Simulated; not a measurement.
# Sc_Sr (−1) in a 54-atom cell of SrO (Fm-3m), part 2 of 2

One charge state (−1) of a substitutional impurity in SrO (Fm-3m), run in a cell of 54 host atoms with 1 Sr taken out and 1 Sc put in.

Plane-wave PAW DFT, r2SCAN; relaxation and single points of a defect supercell at fixed charge in a uniform background.

So far: The starting structure; Relaxing the atoms, r2SCAN.

### 2. Relaxing the atoms, r2SCAN (continued)

Level of this step: plane-wave PAW DFT, r2SCAN; relaxation of all atoms of a defect supercell at fixed charge in a uniform background; PAW set soft_1.

Relaxation path:

```tsv
step	energy less that of the first step (eV)	largest force component (eV/Å)
1	0.0000	0.9311
2	-0.5402	0.8162
3	-1.0396	0.4562
4	-1.2305	0.2895
5	-1.2587	0.2552
6	-1.2470	0.2100
7	-1.2823	0.1099
8	-1.2895	0.0600
9	-1.2815	0.1049
10	-1.2943	0.0237
11	-1.2948	0.0110
12	-1.2953	0.0127
```

Relaxation steps 6, 9 were tried and not accepted.

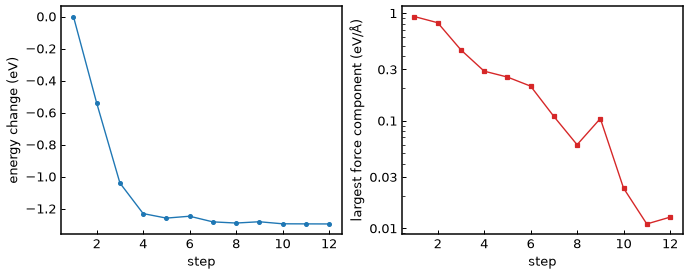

Energy and largest force along the relaxation.

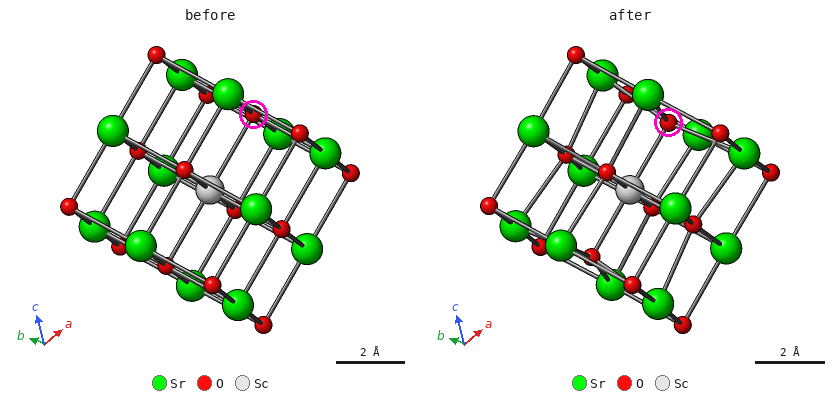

Before and after: the atoms that start within 5 Å of the centre. O48, which moves most, is ringed if it is among them.

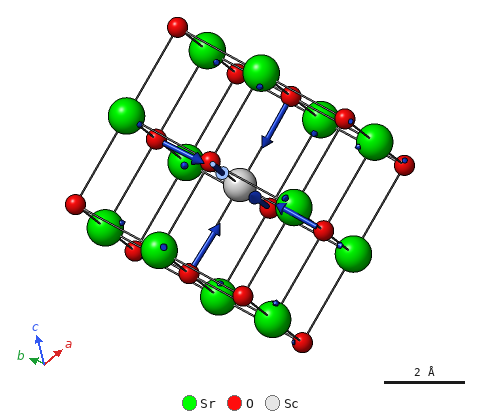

Displacements in the relaxation from the typed sites near the centre, exaggerated, the mean shift taken out; the longest in the cell stands for 0.30 Å.

The atoms that moved most (Å, from the sites as typed, ahead of the random displacement, the mean shift of all atoms taken out):

```tsv
atom	dx	dy	dz	length
O48	-0.001	-0.302	0.009	0.302
O34	-0.010	0.301	0.003	0.301
O46	0.299	0.002	-0.008	0.299
O36	-0.293	0.009	-0.005	0.294
O52	0.007	-0.003	-0.293	0.293
O30	0.005	-0.009	0.292	0.292
Sr21	0.035	0.010	0.015	0.039
Sr25	0.015	0.035	0.007	0.038
```

The largest force component ends at 0.0127 eV/Å, within the tolerance of 0.02 eV/Å. The energy fell by 1.30 eV, counted from the randomly displaced start.

Neighbours of Sc27 at the end:

```tsv
atom	distance (Å)
O48	2.277
O34	2.280
O46	2.281
O52	2.287
O36	2.287
O30	2.288
Sr23	3.612
Sr43	3.612
Sr15	3.613
Sr21	3.614
Sr39	3.614
Sr25	3.614
Sr29	3.615
Sr45	3.615
Sr11	3.615
Sr31	3.615
```

### 3. Single point on the relaxed structure

Defect states can disperse in a cell of this size, so the energy is taken again at a 2×2×2 shifted mesh, on the relaxed structure. This run also reports how far each state near the gap is spread.

The sampling is now a 2×2×2 shifted mesh.

qm1.point/input.yaml

```yaml
crystal:
  checkpoint: "../qm1.relax.run"
  host: checkpoint
total_charge: -1
basis:
  ecutwfc: 500
  xc_grid: 2
hamiltonian:
  xc: r2scan
  pseudopotentials: { kind: paw, paw: { folder: soft_1 } }
kpoints:
  mp_grid: { grid: [2, 2, 2], shift: [0.5, 0.5, 0.5] }
scf:
  occupations: { method: fermi_dirac, width: 0.01 }
  max_iter: 100
output:
  forces: true
  eigenvalues: true
  charged_corrections:
    epsilon: 3.86
    static_epsilon: 21.43
    defect_position: [0.5, 0.5, 0.5]
  eigenstates: { localisation: true }
  populations: true
  band_densities: [{ bands: [v1, v1] }, { bands: [c1, c1] }]
  write_density: true
  write_potential: true
  volumetric_format: npy
  elf: true
checkpoint:
  read: "../qm1.relax.run"
  write: "../qm1.point.run"
  compress: false
  write_wavefunctions: false
  write_every: 100000
```

On the command line:

```console
dft run input.yaml --threads 4 --pin off --max-ram 15073MiB --backend cpu --events-out ev --progress --plain --runs-dir out
```

Numbers of over 12 decimals in the logs are rounded to 6 here.

Output:

```text
[...]
crystal.checkpoint: the structure is that of <dir>, a `relax` run, at its step 12: its result, under r2scan at a charge of -1 e; 54 atoms read, 0 with a starting moment; crystal.structure_sha256 for this input is
[...]
Crystal: 54 atoms, lattice volume = 927.516 Å³
Basis set: ecut = 500 eV, 23505 PW (Γ), exchange–correlation on 160×160×160 points (8 copies of the dense FFT grid, shifted against one another)
Bands: 271, of which v1, the nominal top of the filled ones, is band 217 counted from 1 (216 counted from 0)
Symmetry: 1 space group operations
[...]
k-points: 4 of 8 (time reversal used)
[...]
Stability of the state it starts from, as read at its close in the unpolarized treatment: not read negative (Ritz values of 1 − χ₀K, real part plus size of imaginary part, from 1.0 to 1.6, by its mixing steps under no symmetry)
[...]
SCF iter   8: F=-110004.264879 eV  HF=-110004.264879 eV  |F-HF|=3.32e-8  |Δ(HF+E_count)|=   9.46e-9  Δρ=2.72e-6  dr2=6.01e-8  dr2_τ=7.10e-9  ethr=2.30e-11  ⟨swp⟩=21.5  Hψ=10524  notcnv=0
SCF 1 converged in 8 iterations: F = -110004.264879 eV  dr2 = 6.01e-8
[...]
SCF converged after 8 iterations
Free energy (F): -110004.264879 eV
[...]
Internal energy: -110004.262385 eV  (E = F + TS)
E sigma→0 (E₀):  -110004.263632 eV
Entropy (-TS):   -0.002494 eV (-0.046 meV/atom)
Fermi energy:    11.574862 eV
[...]
--- Forces (eV/Å), atoms counted from 1 ---
  atom   1  Sr    -0.00973487    -0.00777184    -0.01279300
  atom   2  O      0.00190455    -0.00167904    -0.00001338
  [... 6 atoms left out ...]
  atom   9  Sr    -0.06459521     0.09008407    -0.08553463
  [... 5 atoms left out ...]
  atom  15  Sr     0.02098612    -0.02094488    -0.01165506
  [... 11 atoms left out ...]
  atom  27  Sc     0.00024238    -0.00098795     0.00285765
  [... 2 atoms left out ...]
  atom  30  O     -0.03516918     0.05609606     0.01620299
  atom  31  Sr    -0.01766437    -0.01054499     0.01915890
  [... 2 atoms left out ...]
  atom  34  O      0.06178112     0.00033535    -0.02551869
  [... 1 atom left out ...]
  atom  36  O     -0.01290588    -0.06114135     0.03533162
  [... 9 atoms left out ...]
  atom  46  O      0.00401954    -0.01601309     0.04724069
  [... 1 atom left out ...]
  atom  48  O      0.01329267     0.00078251    -0.05626187
  [... 3 atoms left out ...]
  atom  52  O     -0.04630787     0.02488126    -0.01288981
  [... 2 atoms left out ...]
  max |Σ_I F_I| component: 7.92e-3 eV/Å
--- Charged-cell corrections in eV (Makov–Payne, q = -1.000 e, ε = 3.860 of the electrons, 21.430 with the ions) ---
[...]
E_corr1          = +0.552417  (monopole, q²α_M/2εL)
  F Makov-Payne    = n/a  (the rows are of the electrons' constant alone; dft place-levels tells what screens the charge)
[...]
--- Band table (eV) ---
[...]
[... further k-points left out ...]
--- Löwdin populations: 54 sites ---
  site symbol       q [e]
     0     Sr      8.3321
     1      O      7.3634
  [... 6 atoms left out ...]
     8     Sr      8.3282
  [... 5 atoms left out ...]
    14     Sr      8.3292
  [... 11 atoms left out ...]
    26     Sc      9.9468
  [... 2 atoms left out ...]
    29      O      7.2393
    30     Sr      8.3265
  [... 2 atoms left out ...]
    33      O      7.2372
  [... 1 atom left out ...]
    35      O      7.2391
  [... 9 atoms left out ...]
    45      O      7.2373
  [... 1 atom left out ...]
    47      O      7.2365
  [... 3 atoms left out ...]
    51      O      7.2389
  [... 2 atoms left out ...]
  spilling = 0.021216 (of n_electrons = 434.000000)
--- Band densities, each state counted as filled ---
  window                                       electrons  max residual (eV)  cut levels
  bands: [v1, v1]                               2.000000             3.1e-9           0
  bands: [c1, c1]                               2.000000             2.1e-4           0
```

Wall time 54 s (4 threads of Intel Xeon 6975P-C (Granite Rapids), shared host); peak memory 5.8 GiB.

In the SCF lines HF is the Harris–Foulkes energy and dr2 the Hartree energy of the density residual, in eV; the loop may stop once dr2 is under the threshold and the program's other checks hold. Hψ counts applications of the Hamiltonian.

Under r2SCAN at a 2×2×2 shifted mesh the largest force component on this structure is 0.11 eV/Å, so it isn't at rest in these settings.

States next to the filling edge at the first k-point, on the run's own zero (eigenstates.tsv). The participation number counts the atoms that a state is spread over, of 54; bands count from 0.

```tsv
spin	band	energy (eV)	occupation	participation	largest share on	share
both	211	7.257	2.00	18.8	O28	0.11
both	212	7.260	2.00	20.1	O26	0.08
both	213	7.268	2.00	18.9	O28	0.11
both	214	7.349	2.00	23.2	O54	0.07
both	215	7.354	2.00	22.8	O54	0.07
both	216	11.549	1.86	41.6	Sc27	0.07
both	217	11.601	0.14	40.3	Sc27	0.08
both	218	11.657	0.00	38.4	Sc27	0.09
both	219	12.102	0.00	50.2	Sc27	0.04
both	220	12.109	0.00	44.7	Sc27	0.06
both	221	12.115	0.00	50.5	Sc27	0.03
```

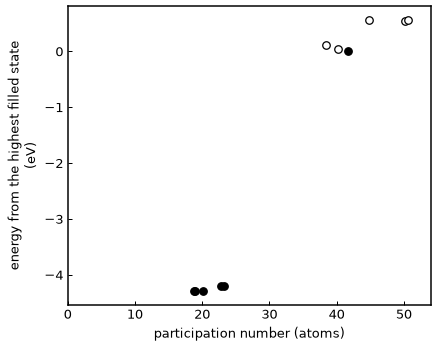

States next to the filling edge at the first k-point: energy against spread. Filled marks are occupied, open marks empty.

Under r2SCAN at the first k-point of a 2×2×2 shifted mesh, the highest filled state is spread over 42 of 54 atoms, and the lowest empty one, 0.05 eV above it, is spread over 40 of 54 atoms.

Valence electrons by atom (Löwdin), nearest atoms first, with the excess over far atoms of the same element, which can also hold differences between inequivalent host sites (the log counts sites from 0):

```tsv
atom	distance from the centre (Å)	electrons	excess
Sc27	0.01	9.947	-
O34	2.27	7.237	-0.135
O46	2.28	7.237	-0.135
O48	2.28	7.236	-0.135
O36	2.28	7.239	-0.133
O52	2.29	7.239	-0.133
O30	2.29	7.239	-0.133
Sr15	3.61	8.329	-0.002
```

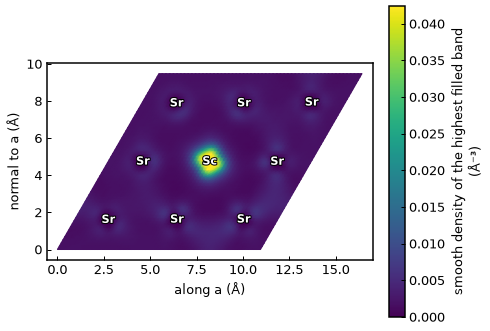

Smooth density of the highest filled band in the ac plane at fractional y = 0.500, through the centre, with atoms of Sr and Sc within 0.45 Å of it.

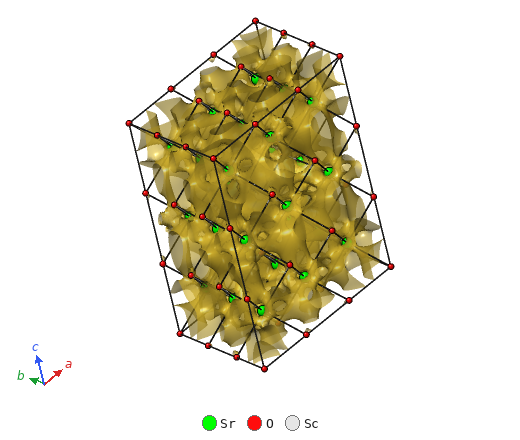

Surface of smooth density of the highest filled band = 0.0021 Å⁻³, which holds about 70 % of the integral of its size. Bonds to atoms that aren't drawn are left out.

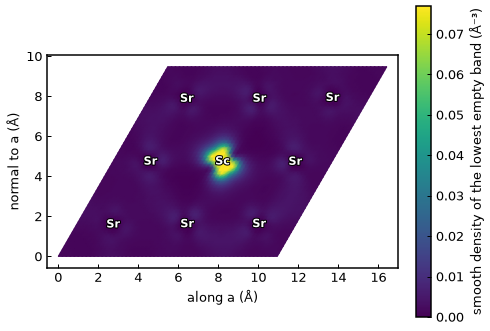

Smooth density of the lowest empty band in the ac plane at fractional y = 0.500, through the centre, with atoms of Sr and Sc within 0.45 Å of it.

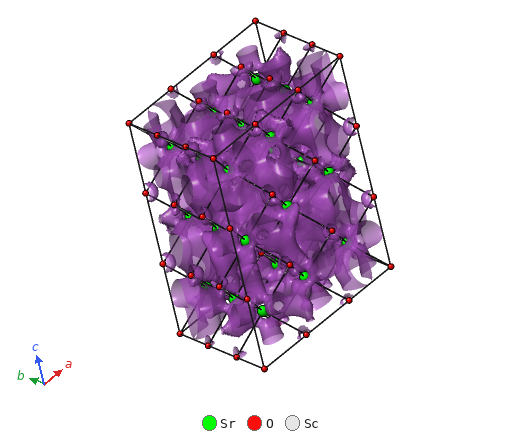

Surface of smooth density of the lowest empty band = 0.0021 Å⁻³, which holds about 70 % of the integral of its size. Bonds to atoms that aren't drawn are left out.

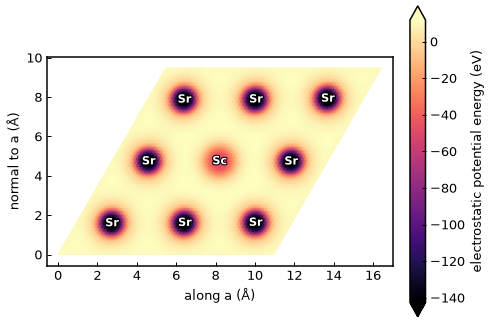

Electrostatic potential energy in the ac plane at fractional y = 0.500, through the centre, with atoms of Sr and Sc within 0.45 Å of it. With pseudopotentials it is smooth inside the atoms' cores, unlike the true potential.

From the caveats of place-levels on the r2SCAN run of this state at a 2×2×2 shifted mesh, each cut to its opening words:

- charge −1: it parts from the run at its places by a charge that spreads by about 4.3 Å along one vector (1.5 Å or more is wide), by its potential at epsilon 3.86, taken [...]
- charge −1: a band-filling correction moves a carrier to the host's band edge, which changes its energy by -0.314 eV
- charge −1: its alignment with the host at atomic sites is doubtful: the cell is too small to show whether the defect's potential has decayed: take a larger one
- charge −1: the host's ions (past the first shell or, of a walk that freed a part, those that it held) aren't shown at rest: they stand up to 0.039 Å off their sites, 0.63 [...]

### 4. What came out

* charge: −1
* total moment: none, the run has no spin polarisation
* energy gained in the first finished relaxation of this state as set up: 1.30 eV, from the randomly displaced start
* largest displacement from the ideal sites: 0.30 Å
* neighbours of Sc27: O 2.28, O 2.28, O 2.28, O 2.29, O 2.29, O 2.29 Å
* move of Sc27 off its site: 0.00 Å
* highest filled state at the first k-point: spread over 42 of 54 atoms
* lowest empty state at the first k-point: 0.05 eV above it, spread over 40 of 54 atoms

At charge −1 the cell relaxes by 1.30 eV from its start (a figure that depends in part on that start) in its first finished relaxation; after the last one (r2SCAN) atoms stand up to 0.30 Å from the ideal sites; at the first k-point the highest filled state is spread over 42 of 54 atoms and the lowest empty one lies 0.05 eV above it. place-levels (r2SCAN) holds charge −1 at 0 μB (lowest) and 2 μB (0.30 eV over the lowest), and puts (0/−1) at 3.85 eV (with band filling) above the valence top, with a gap of 3.80 eV. The energy fell by 1.295 eV from the randomly displaced start; against the sites as typed, O48 ends farthest off, by 0.30 Å, once the mean shift is taken out. Against a neutral run at the same places, place-levels reads the difference in charge as wide (4.32 Å where it is widest against the cell, wide from 1.55 Å); the carrier so read can be that of either run. Under r2SCAN at a 2×2×2 shifted mesh, the place-levels run that reads this state adds a band-filling term of -0.31 eV, which it does where it finds carriers beyond a band edge of the host. What this leaves open: r2SCAN makes the gap too small and tends to spread out bound carriers; force components of up to 0.11 eV/Å remain in a run at the final settings.

[Logs are printed without paths, hosts, clocks, repeated set-up lines and the standing remarks that a program may print on its own settings, such as how far it seeks lower states.]

[Hosts, paths, dates, database ids (printed as entryN), source tags and the programs' standing remarks are cut or masked in the printed files.]

[A defect's name tells the site on which it was built; relaxed atoms can leave that site.]

[For some hosts the program warned that the k-mesh of the response run may be too coarse for force constants and the static dielectric constant; such warnings are not shown here.]
